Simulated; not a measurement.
# TiO₂: from ε₂ to the dielectric constant ε∞

Rutile (TiO₂), tetragonal, space group P4₂/mnm (No. 136), a = 4.592 Å and c = 2.957 Å. The program computed the response with LDA, for independent particles, on a mesh of 6 × 6 × 8 k-points, with Gaussian lines of 0.17 eV full width. The field points across the optic axis.

All transitions between bands add to the electrons' share of the dielectric constant, ε∞, each weighted by the inverse of its energy.

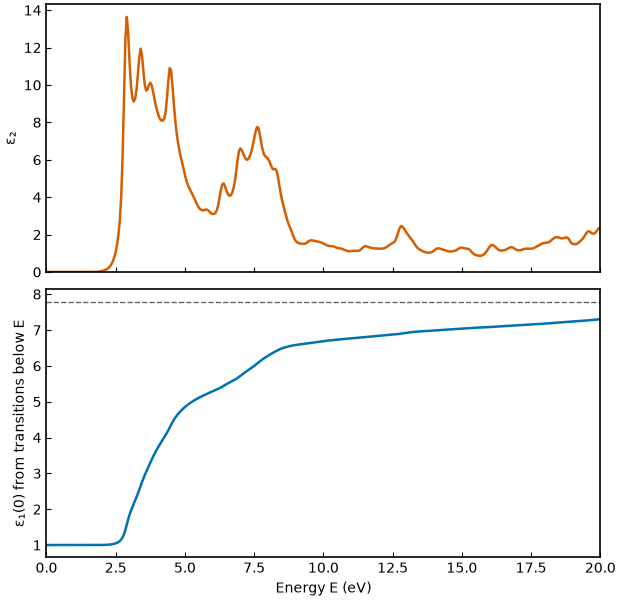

The lower curve adds up the transitions by ε₁(0) = 1 + (2/π) ∫ ε₂(E)/E dE, from zero to the energy on the axis. The dashed line marks where the run's own curve of ε₁ starts, 7.79. Half of what exceeds 1 is reached at 4.5 eV; transitions above 8 eV add 1.51. The integral ends at 7.30, so a small part comes from transitions beyond the plot. Weighted with E instead of 1/E, the same integral counts electrons: up to 20 eV it comes to 6.4 electrons for each TiO₂.

Without local fields ε∞ as a rule comes out larger than with them. The attraction between electron and hole is left out; it would move strength to lower energies. Since LDA tends to underestimate gaps, a measured ε∞ is probably lower.

Measured cost: 34 s on 4 threads of Arm Neoverse N1, shared host (SCF and optical response, LDA, TiO2, 6 atoms, k-mesh 5×5×8, cutoff 420 eV, dense mesh 6×6×8).
